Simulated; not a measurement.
# Neighbours in SrGaGeH, shell by shell

SrGaGeH (space group P3m1, No. 156); a = 4.153 Å and c = 4.782 Å. Cell and atoms were relaxed with LDA.

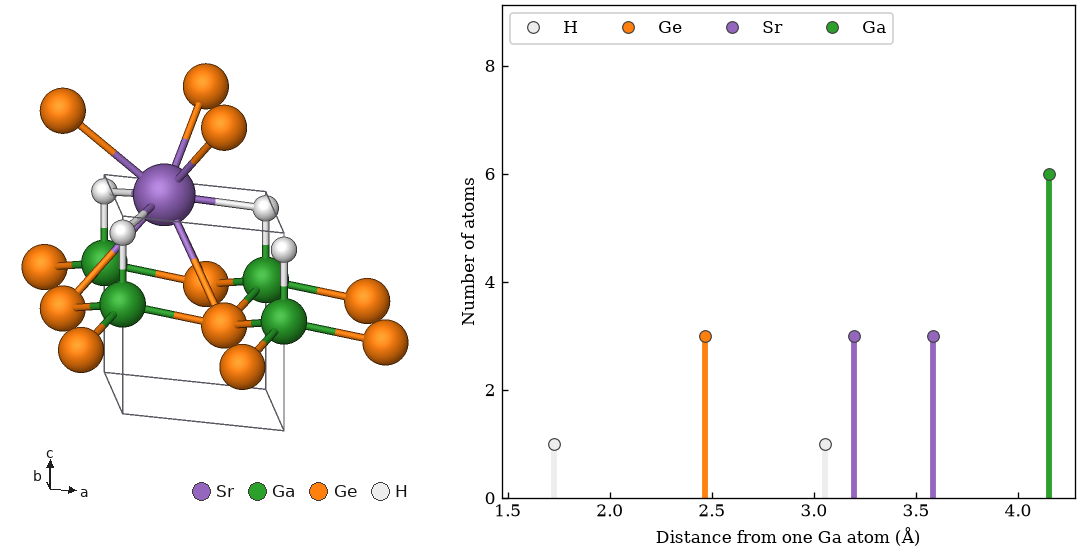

Counting outward from one Ga, the atoms come in shells: 1 H at 1.73 Å, 3 Ge at 2.46 Å, 1 H at 3.05 Å and 3 Sr at 3.20 Å. These are the distances at which a pair distribution function of the crystal peaks. The nearest other Ga atoms lie 4.15 Å away, 2.40 times as far as the first shell.

```
distance (Å)  element  atoms
       1.729        H      1
       2.465       Ge      3
       3.053        H      1
       3.198       Sr      3
       3.585       Sr      3
       4.153       Ga      6
```

The run (cell relaxation, LDA, SrGaGeH, 4 atoms, k-mesh 12×12×8, cutoff 420 eV) took 24 s on 2 threads of Arm Neoverse V2, shared host.
